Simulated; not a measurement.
# N_Si (+1) in a 64-atom cell of Si (Fd-3m), part 2 of 2

How does the lattice of Si (Fd-3m) respond to N_Si at charge +1, and which states lie at the filling edge? The model is a cell of 64 host atoms with 1 Si taken out and 1 N put in.

Plane-wave PAW DFT, PBE; relaxation and single points of a defect supercell at fixed charge in a uniform background.

So far: The starting structure; Relaxation, PBE.

## (2) Relaxation, PBE (continued)

Level of this step: plane-wave PAW DFT, PBE; relaxation of all atoms of a defect supercell at fixed charge in a uniform background; PAW set soft_1.

The steps of the relaxation:

```
step  energy less that of the first step (eV)  largest force component (eV/Å)
   1                                   0.0000                          1.3185
   2                                  -1.4215                          0.6600
   3                                  -1.4256                          0.6572
   4                                  -1.7322                          0.4047
   5                                  -1.7662                          0.0961
   6                                  -1.7701                          0.0238
   7                                  -1.7708                          0.0171
   8                                  -1.7709                          0.0074
```

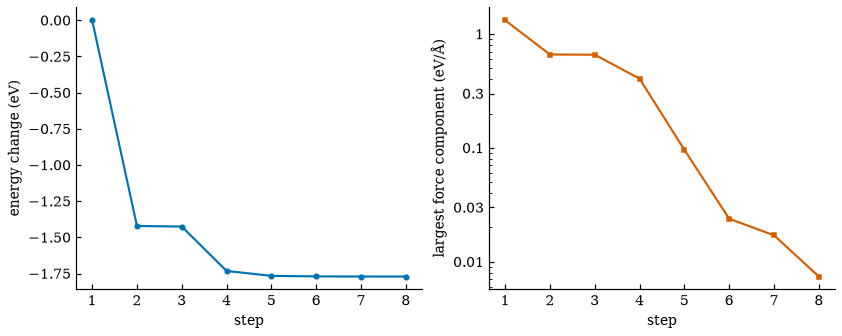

Energy and largest force along the relaxation.

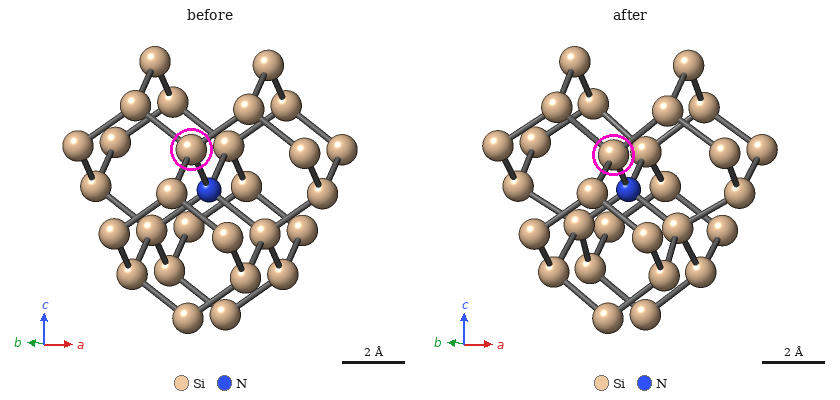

Before and after: the atoms that start within 5 Å of the centre. Si16, which moves most, is ringed if it is among them.

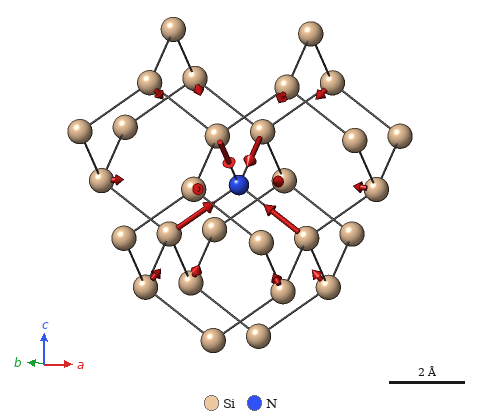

Displacements in the relaxation from the typed sites near the centre, exaggerated, the mean shift taken out; the longest in the cell stands for 0.32 Å.

The atoms that moved most (Å, from the sites as typed, ahead of the random displacement, the mean shift of all atoms taken out):

```
atom      dx      dy      dz  length
Si16   0.185   0.184  -0.185   0.320
Si23   0.185  -0.185   0.184   0.319
Si61  -0.184  -0.184  -0.184   0.319
Si38  -0.176   0.176   0.176   0.305
Si42   0.002   0.074  -0.066   0.099
Si59  -0.073  -0.002  -0.066   0.099
Si50   0.002  -0.066   0.074   0.099
Si60  -0.073  -0.066  -0.002   0.099
```

The largest force component ends at 0.0074 eV/Å, within the tolerance of 0.008 eV/Å. The energy fell by 1.77 eV, counted from the randomly displaced start.

Neighbours of N57 at the end:

```csv
atom,distance (Å)
Si23,2.042
Si16,2.043
Si61,2.046
Si38,2.080
Si28,3.765
Si27,3.765
Si58,3.767
Si19,3.768
Si12,3.768
Si50,3.769
Si42,3.769
Si60,3.770
Si59,3.771
Si34,3.784
Si51,3.785
Si44,3.785
```

## (3) Levels and charges at this geometry

Defect states can disperse in a cell of this size, so the energy is taken again at a 2×2×2 shifted mesh, on the relaxed structure. This run also reports how far each state near the gap is spread, and the spin density at the nuclei.

The sampling is now a 2×2×2 shifted mesh.

Contents of qp1_M2.point/input.yaml:

```yaml
crystal:
  checkpoint: "../qp1_M2.relax_smeared.run"
  host: checkpoint
total_charge: 1
basis:
  ecutwfc: 420
  xc_grid: 2
hamiltonian:
  xc: pbe
  pseudopotentials: { kind: paw, paw: { folder: soft_1 } }
kpoints:
  mp_grid: { grid: [2, 2, 2], shift: [0.5, 0.5, 0.5] }
magnetization:
  spin_polarized: true
  initial_magnetization: 2
  spin_locking: { lock_magnetization: hard }
scf:
  occupations: { method: fermi_dirac, width: 0.01 }
  max_iter: 100
output:
  forces: true
  eigenvalues: true
  charged_corrections:
    epsilon: 12.98
    static_epsilon: 12.98
    defect_position: [0.5, 0.5, 0.5]
  eigenstates: { localisation: true }
  populations: true
  efg: {}
  band_densities: [{ bands: [v1, v1] }, { bands: [c1, c1] }]
  write_density: true
  write_potential: true
  volumetric_format: npy
checkpoint:
  read: "../qp1_M2.relax_smeared.run"
  write: "../qp1_M2.point.run"
  compress: false
  write_wavefunctions: false
  write_every: 100000
```

On the command line:

```
> dft run input.yaml --threads 4 --pin off --max-ram 7536MiB --backend cpu --events-out ev --progress --plain --runs-dir out
```

Numbers of over 12 decimals in the logs are rounded to 6 here.

Log:

```text
[...]
crystal.checkpoint: the structure is that of <dir>, a `relax` run, at its step 8: its result, under pbe at a charge of 1 e; 64 atoms read, 0 with a starting moment; crystal.structure_sha256 for this input is
[...]
Crystal: 64 atoms, lattice volume = 1309.010 Å³
Basis set: ecut = 420 eV, 25677 PW (Γ), exchange–correlation on 150×150×150 points (8 copies of the dense FFT grid, shifted against one another)
Bands: 193, of which v1, the nominal top of the filled ones, is band 128 counted from 1 (127 counted from 0)
Symmetry: 1 space group operations
[...]
k-points: 4 of 8 (time reversal used)
[...]
Stability of the state it starts from, as read at its close in the collinear treatment: not read negative (Ritz values of 1 − χ₀K, real part plus size of imaginary part, from 0.87 to 1.2, by its mixing steps under no symmetry); [...]
Starting moments: Σ|m| = 2 μB on 64 of 64 sites; this step starts from the density that it was given
[...]
iter 1 solved again at ethr=5.46e-5 eV; its pass at ethr=3.10e-3 eV (dr2=1.40e-1 eV) is discarded
[...]
SCF iter   9: F=-40443.994835 eV  HF=-40443.994835 eV  |F-HF|=1.08e-9  |Δ(HF+E_count)|=   1.91e-8  Δρ=1.15e-7 (↑1.09e-7 ↓1.15e-7)  dr2=8.31e-10  dr2_m=3.55e-11  M=2.000 μB ∫|m|=2.010 μB  ethr=8.69e-12  ⟨swp⟩=8.6  Hψ=7803  notcnv=0
SCF 1 converged in 9 iterations: F = -40443.994835 eV  dr2 = 8.31e-10
[...]
SCF converged after 9 iterations
[...]
Magnetization: 2.0000 μB (129.0000 up, 127.0000 down)
Absolute magnetization: 2.0101 μB (∫|ρ↑−ρ↓|, with the PAW one-centre terms)
[...]
Per-site moments (μB) at R_I (Å): [(0.00724134, 0.974776), (0.00797739, 0.974880), (0.00867607, 0.974710), [... 61 left out ...]
Free energy (F): -40443.994835 eV
[...]
Internal energy: -40443.988554 eV  (E = F + TS)
E sigma→0 (E₀):  -40443.991695 eV
Entropy (-TS):   -0.006281 eV (-0.098 meV/atom)
Fermi energy:    5.941588 (↑ 6.541789, ↓ 5.632052) eV
[...]
--- Forces (eV/Å), atoms counted from 1 ---
  atom   1  Si     0.06093879    -0.06060559    -0.06034273
  atom   2  Si     0.08623400    -0.05088924    -0.05053575
  [... 9 atoms left out ...]
  atom  12  Si     0.03554819    -0.06942710    -0.01871774
  [... 3 atoms left out ...]
  atom  16  Si    -0.00276474     0.07444237     0.00156279
  [... 2 atoms left out ...]
  atom  19  Si     0.03696457    -0.01829274    -0.06837765
  [... 3 atoms left out ...]
  atom  23  Si    -0.00304758     0.00222208     0.07387768
  [... 14 atoms left out ...]
  atom  38  Si    -0.06311894     0.06247183     0.06217152
  [... 3 atoms left out ...]
  atom  42  Si     0.01539527    -0.06911694    -0.03586554
  [... 14 atoms left out ...]
  atom  57  N      0.05197871    -0.04177193    -0.03835674
  [... 1 atom left out ...]
  atom  59  Si     0.06976138    -0.01727579    -0.03399377
  atom  60  Si     0.06963310    -0.03370826    -0.01801219
  atom  61  Si    -0.07836270    -0.00174493    -0.00238630
  [... 3 atoms left out ...]
  max |Σ_I F_I| component: 1.73e-6 eV/Å
--- PAW observables at the nuclei: V_zz in 10²¹ V/m², potentials from the cell's mean, atoms counted from 1 ---
  [... 22 lines on atoms farther from the defect left out ...]
  atom  12  Si V_zz =    -0.648197   η = 0.8351   by run symmetry: allowed
            electrostatic potential = -1357.846205 V   contact ρ = 12876.987508 e/Å³   contact ρ_s (e/Å³): all electrons +0.017467, valence +0.020619
  [... 6 lines on atoms farther from the defect left out ...]
  atom  16  Si V_zz =    +4.461510   η = 0.0683   by run symmetry: allowed
[...]
atom  19  Si V_zz =    -0.648118   η = 0.8375   by run symmetry: allowed
[...]
atom  23  Si V_zz =    +4.456967   η = 0.0684   by run symmetry: allowed
[...]
atom  38  Si V_zz =    +5.006605   η = 0.0003   by run symmetry: allowed
[...]
atom  42  Si V_zz =    -0.651236   η = 0.8490   by run symmetry: allowed
[...]
atom  57  N  V_zz =    +0.034637   η = 0.0541   by run symmetry: allowed
[...]
atom  59  Si V_zz =    -0.651140   η = 0.8493   by run symmetry: allowed
[...]
atom  60  Si V_zz =    -0.650035   η = 0.8465   by run symmetry: allowed
[...]
atom  61  Si V_zz =    +4.495051   η = 0.0676   by run symmetry: allowed
[...]
--- Charged-cell corrections in eV (Makov–Payne, q = +1.000 e, ε = 12.980) ---
[...]
E_corr1          = +0.143870  (monopole, q²α_M/2εL)
[...]
--- Band table (eV; the first three rows and the last of 8) ---
[...]
[... further k-points left out ...]
--- Löwdin populations: 64 sites ---
  site symbol       q [e]    m [muB]
     0     Si      3.9493     0.0141
     1     Si      3.9488     0.0149
  [... 9 atoms left out ...]
    11     Si      3.9549     0.0228
  [... 3 atoms left out ...]
    15     Si      3.7111     0.1164
  [... 2 atoms left out ...]
    18     Si      3.9549     0.0228
  [... 3 atoms left out ...]
    22     Si      3.7109     0.1164
  [... 14 atoms left out ...]
    37     Si      3.7262     0.1155
  [... 3 atoms left out ...]
    41     Si      3.9548     0.0228
  [... 14 atoms left out ...]
    56      N      5.6897     0.1215
  [... 1 atom left out ...]
    58     Si      3.9548     0.0228
    59     Si      3.9548     0.0228
    60     Si      3.7121     0.1170
  [... 3 atoms left out ...]
  spilling = 0.009524 (of n_electrons = 256.000000)
--- Band densities, each state counted as filled ---
  window                                       electrons  max residual (eV)  cut levels
  bands: [v1, v1]                    1.000000 + 1.000000             3.2e-6           2
  bands: [c1, c1]                    1.000000 + 1.000000             2.3e-4           0
```

The job ended after 2.4 min (4 threads of Arm Neoverse V2, shared host; peak memory 4.9 GiB).

Under PBE at a 2×2×2 shifted mesh the largest force component on this structure is 0.09 eV/Å.

States next to the filling edge at the first k-point, on the run's own zero (eigenstates.tsv). The participation number counts the atoms that a state is spread over, of 64; bands count from 0.

```
spin  band  energy (eV)  occupation  participation  largest share on  share
down   121        4.860        1.00           52.4              Si45   0.03
down   122        4.927        1.00           51.5              Si29   0.03
down   123        5.125        1.00           48.2               Si1   0.05
down   124        5.168        1.00           47.8               Si1   0.05
down   125        5.267        1.00           54.2              Si45   0.03
down   126        5.616        0.83           59.4               Si7   0.02
down   127        5.701        0.00           59.6              Si25   0.02
down   128        6.395        0.00           23.1              Si38   0.09
down   129        6.878        0.00           61.4              Si38   0.03
down   130        6.899        0.00           61.4              Si27   0.02
down   131        7.023        0.00           60.1              Si61   0.03
  up   123        5.096        1.00           47.7               Si1   0.05
  up   124        5.127        1.00           47.6               Si1   0.05
  up   125        5.232        1.00           54.3              Si45   0.03
  up   126        5.590        1.00           59.3               Si7   0.02
  up   127        5.652        1.00           59.7              Si25   0.02
  up   128        6.251        1.00           22.2              Si38   0.09
  up   129        6.840        0.00           60.1              Si38   0.03
  up   130        6.863        0.00           60.3              Si27   0.03
  up   131        6.986        0.00           58.9              Si61   0.04
  up   132        7.257        0.00           60.0              Si38   0.03
  up   133        7.274        0.00           60.5               Si9   0.03
```

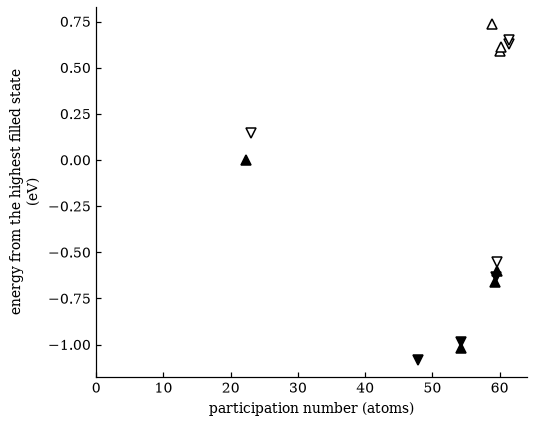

States next to the filling edge at the first k-point: energy against spread. Filled marks are occupied, open marks empty; triangles up and down are the spins.

Löwdin populations of the atoms near the centre, and their excess over far atoms of the same element, which can also hold differences between inequivalent host sites (the log counts sites from 0):

```
atom  distance from the centre (Å)  electrons  excess
 N57                          0.01      5.690       -
Si16                          2.04      3.711  -0.236
Si61                          2.05      3.712  -0.235
Si23                          2.05      3.711  -0.236
Si38                          2.07      3.726  -0.221
Si42                          3.77      3.955   0.008
Si12                          3.77      3.955   0.008
Si59                          3.77      3.955   0.008
```

The largest moments in the atoms' spheres: N57 0.06, Si38 0.03, Si61 0.03, Si16 0.03, Si23 0.03, Si33 0.02 μB.

Contact couplings A = (2/3) μ0 ge μB gN μN ρs / (2S h), for each element's most abundant magnetic isotope:

```csv
atom,isotope,distance from the centre (Å),contact spin density (e/Å³),A (MHz)
N57,14N,0.01,3.73,89.3
Si38,29Si,2.07,0.601,-39.6
Si61,29Si,2.05,0.592,-39.0
Si16,29Si,2.04,0.587,-38.7
Si23,29Si,2.05,0.586,-38.6
Si17,29Si,7.73,0.309,-20.3
Si9,29Si,7.73,0.309,-20.3
Si33,29Si,7.73,0.309,-20.3
Si63,29Si,5.91,0.149,-9.8
Si64,29Si,5.91,0.149,-9.8
```

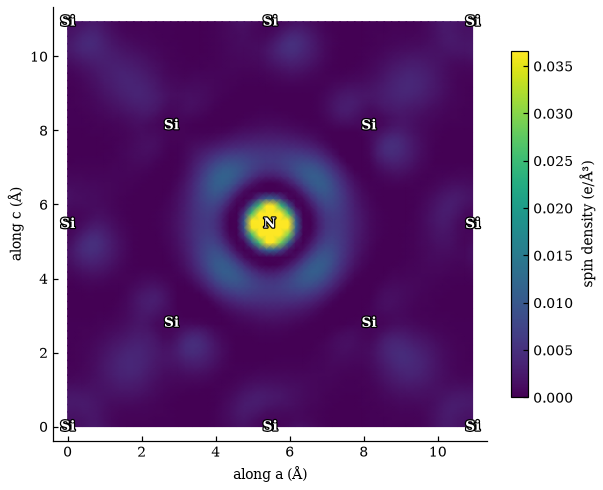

Spin density in the ac plane at fractional y = 0.500, through the centre, with atoms of Si and N within 0.45 Å of it.

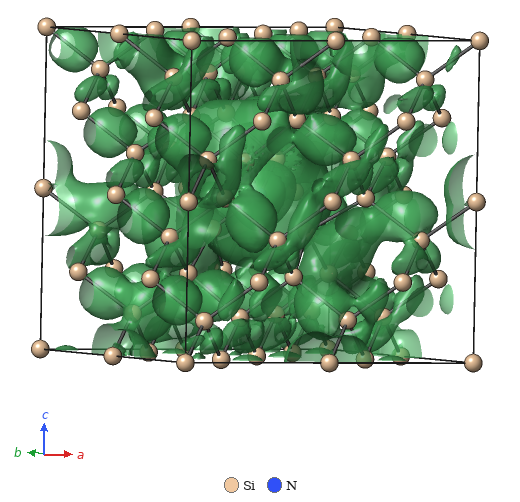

Surface of spin density = 0.0019 e/Å³, which holds about 70 % of the integral of its size. Bonds to atoms that aren't drawn are left out.

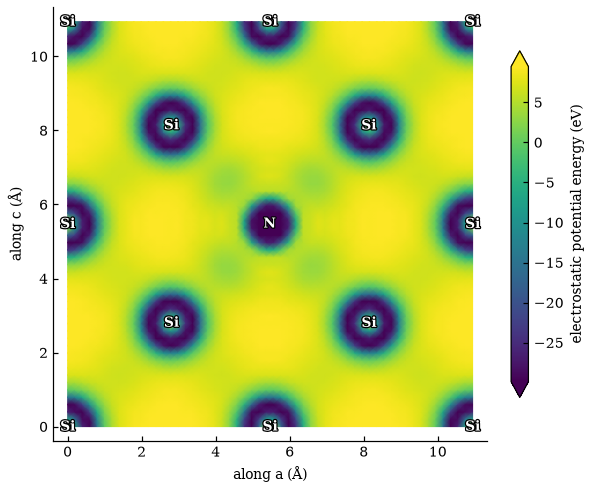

Electrostatic potential energy in the ac plane at fractional y = 0.500, through the centre, with atoms of Si and N within 0.45 Å of it. With pseudopotentials it is smooth inside the atoms' cores, unlike the true potential.

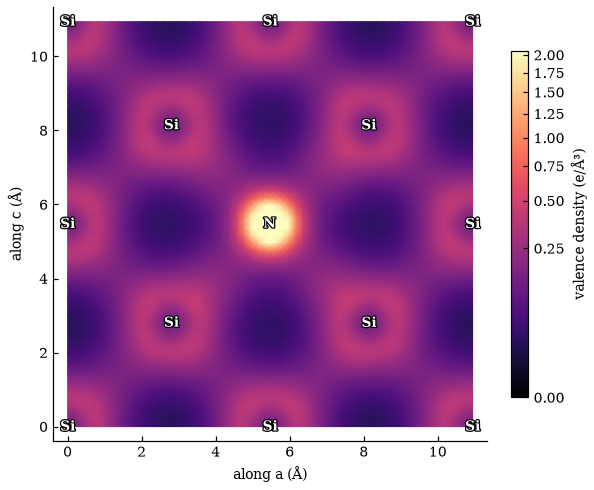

Valence density in the ac plane at fractional y = 0.500, through the centre, with atoms of Si and N within 0.45 Å of it. It is the smooth field of the valence electrons, not physical close to the nuclei. The colour scale is stretched toward low values.

From the caveats of place-levels on the PBE run of this state at a 2×2×2 shifted mesh, each cut to its opening words:

- charge +1 (2 μB): it parts from the run at its places by a charge that spreads by about 5.3 Å along one vector (1.9 Å or more is wide), by its potential at epsilon 12.98, taken [...]
- charge +1 (2 μB): its moments are held at its close (magnetization.spin_locking), by a field of 0.310 eV a Bohr magneton, and its energy and levels are of the state that this [...]

## (4) Summary of results

```yaml
charge: +1
total_moment: 2.00 μB, locked in the input
energy_over_the_lowest_state_of_this_charge_uncorrected: 0.38 eV
energy_gained_in_the_first_finished_relaxation_of_this_state_as_set_up: 1.77 eV, from the randomly displaced start
largest_displacement_from_the_ideal_sites: 0.32 Å
neighbours_of_n57: Si 2.04, Si 2.04, Si 2.05, Si 2.08, Si 3.76, Si 3.77, Si 3.77, Si 3.77, Si 3.77, Si 3.77, Si 3.77, Si 3.77, Si 3.77, Si 3.78 Å
move_of_n57_off_its_site: 0.02 Å
states_at_the_filling_edge: filled in part
```

What this shows: At charge +1 the cell relaxes by 1.77 eV from its start (a figure that depends in part on that start) in its first finished relaxation; after the last one (PBE) atoms stand up to 0.32 Å from the ideal sites. place-levels (PBE) holds charge +1 at 0 μB (lowest) and 2 μB (0.35 eV over the lowest). Another run of this charge, with another spin or start, lies 0.38 eV lower under PBE at a 2×2×2 shifted mesh, so this is not the ground state. The energy fell by 1.771 eV from the randomly displaced start; against the sites as typed, Si16 ends farthest off, by 0.32 Å, once the mean shift is taken out. Under PBE at a 2×2×2 shifted mesh, some levels at the filling edge are filled in part, under a smearing of 0.01 eV. Under PBE the spin or a carrier reads as spread out; as far as it is, those hyperfine couplings shrink as the cell grows and aren't those of a centre alone. Keep in mind: PBE makes the gap too small and tends to spread out bound carriers.

[Logs are printed without paths, hosts, clocks, repeated set-up lines and the standing remarks that a program may print on its own settings, such as how far it seeks lower states.]

[Hosts, paths, dates, database ids (printed as entryN), source tags and the programs' standing remarks are cut or masked in the printed files.]

[A defect's name tells the site on which it was built; relaxed atoms can leave that site.]

[For some hosts the program warned that the k-mesh of the response run may be too coarse for force constants and the static dielectric constant; such warnings are not shown here.]
